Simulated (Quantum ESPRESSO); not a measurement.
## NaCl: vibrational entropy S against temperature, fitted and tested on a withheld row

The database entry behind the starting cell differs from later determinations by our own check (an axis about 0.4 % short against later determinations), so it need not match the best structure at ambient conditions.

System: NaCl, 1 Na and 1 Cl in the cell, space group Fm-3m. Cell as run: a = 3.865, b = 3.865, c = 3.865 Å, angles 60.0, 60.0, 60.0°, 2 atoms. From the study “NaCl (Fm-3m): phonons by linear response”.

Method: DFT LDA, scalar-relativistic, plane waves, PseudoDojo norm-conserving pseudopotentials (Quantum ESPRESSO 7.5). Settings shared by all rows: cutoff 97 Ry, 8×8×8 k-mesh, fixed occupations, 4×4×4 q-mesh, acoustic sum rule “simple”, DOS mesh 14×14×14. These are harmonic frequencies at zero temperature: anharmonic shifts and linewidths and thermal expansion are left out.

Harmonic thermodynamic functions per atom, summed over the density of states scaled to three modes an atom; melting is ignored.

The table, with one value held back:

```tsv
temperature (K)	vibrational entropy S (J/mol-atom/K)
0	0.00
50	2.88
100	11.13
200	24.93
300	34.31
400	?
500	46.66
600	51.13
700	54.94
800	58.24
900	61.16
1000	63.78
```

**Question.** What vibrational entropy S should the row at temperature = 400 K hold? Fit a suitable law to the other rows.

**Law.** At high temperature the harmonic entropy is S = 3R [ln(T/θ₀) + 1] + b/T², with kθ₀ the geometric mean of ħω, so S − 3R ln T is a straight line in 1/T² (3R = 24.943 J/(mol K), T in K). Only rows from 300 K up are used. In symbols, S − 3R ln T = c0 + c1 (10⁴/T²), with vibrational entropy S in J/mol-atom/K.

**Fit.** Least squares on 7 rows: the means are 0.0338953 for 10⁴/T² and -108.392 for S − 3R ln T; the sums about the means are Sxx = 0.00758787 and Sxy = 0.0423939. So c1 = Sxy/Sxx = 5.5871 and c0 = -108.392 − c1 × 0.0338953 = -108.582.

```tsv
temperature (K)	10⁴/T²	S − 3R ln T	computed	fit	computed − fit
300	0.11111	-107.9617	34.31	34.311	-0.001
500	0.04	-108.3535	46.66	46.655	0.005
600	0.027778	-108.4312	51.13	51.134	-0.004
700	0.020408	-108.4662	54.94	54.938	0.002
800	0.015625	-108.4969	58.24	58.242	-0.002
900	0.012346	-108.5149	61.16	61.162	-0.002
1000	0.01	-108.5229	63.78	63.777	0.003
```

The intercept is 3R (1 − ln θ₀), so θ₀ = exp(1 − c0/3R) = 211 K, or 147 cm⁻¹.

**Prediction.** At temperature = 400 K, 10⁴/T² = 0.0625, the fit gives S − 3R ln T = -108.2328, so the law predicts 41.215 J/mol-atom/K. The computed value is 41.21 J/mol-atom/K, within one unit of its last digit of the prediction. The row lies between fitted rows, so this is an interpolation.

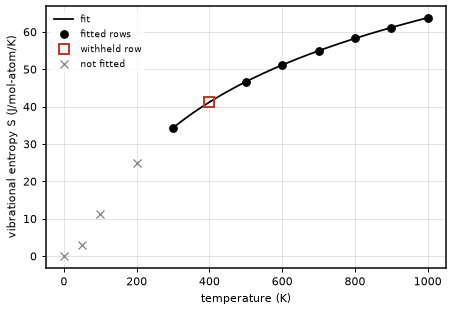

The rows, the fitted law and the withheld row.

Wall times in the study that this comes from, which may hold more runs than are used here (LDA, NaCl, 2 atoms, k-mesh 8×8×8, cutoff 97 Ry), on shared hosts:

| program | run | q-mesh | hardware | wall time |
| --- | --- | --- | --- | --- |
| Quantum ESPRESSO's pw.x | SCF | – | 4 MPI ranks of Arm Neoverse V2 | 6.7 s |
| Quantum ESPRESSO's ph.x | phonons by linear response | 4×4×4 | 4 MPI ranks of Arm Neoverse V2 | 42 min |
| Quantum ESPRESSO's matdyn.x | phonon density of states | 4×4×4 | 1 thread of Arm Neoverse V2 | 5.3 s |

Each time is that of one step. Some steps read the files of earlier runs, which need not all be listed here.

[Host names and launcher messages were left out of these logs when they were recorded.]

[Logs are printed without paths, hosts, clocks, repeated set-up lines and the standing remarks that a program may print on its own settings, such as how far it seeks lower states.]

[Hosts, paths, dates, database ids (printed as entryN), source tags and the programs' standing remarks are cut or masked in the printed files.]
